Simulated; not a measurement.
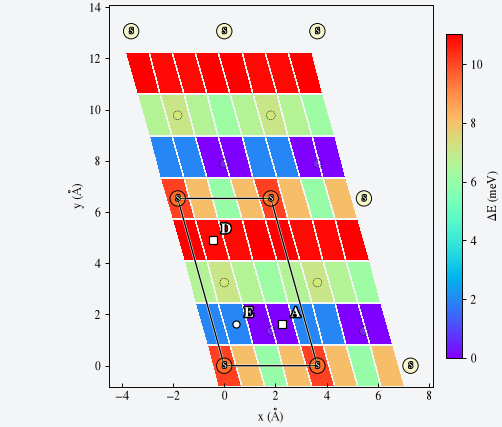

CO on a ZrS₂(011) slab cut from the P-3m1 phase, its upper half relaxed before the scan (6 atoms of substrate and one adsorbate in a 1 × 1 cell). CO (O end down) is moved over the surface cell at a fixed height above a rigid substrate; the origin of the map has the adsorbate above S6; the height is held at 3.80 Å. Places are given modulo a cell vector. The map is drawn in real space over the plane of the surface. Grid: 4 × 4 points; 10 points were computed and 6 follow by symmetry. Energies: meV, counted from the lowest grid point. With one adsorbate in each 1 × 1 cell, its nearest image is 3.6 Å away, so neighbouring adsorbates interact. At a fixed height the lowest place need not be the adsorption site. All numbers below come from DFT PBE+D3(BJ), scalar-relativistic, plane waves, PAW. Settings: cutoff 420 eV, k-mesh 8×4×1, gaussian smearing 0.05 eV, no spin polarisation.

Drawn: one coloured cell a grid point, labelled circles for the atoms of the top layer and small ones for the second layer, the outline of one cell of the 2 × 2 shown, lettered points.

Question: Is A the lowest point of the computed grid?

Answer: Yes. A, at (3/4, 1/4) of the cell vectors, has the lowest energy of the grid.

Question: Rank the lettered points by energy, lowest first.

Answer: A (0.0 meV), E (2.0 meV), D (10.9 meV).

PAW datasets: the set soft_1.

Time and hardware: the run behind this (8 atoms in its input) took 8.9 min of wall time on one thread of Arm Neoverse V1. The command was `dft run input.yaml --threads 1 --pin off --max-ram 3072MiB --backend cpu --events-out ev --progress --plain --runs-dir out`. The host was shared with other jobs. The program was a development build.
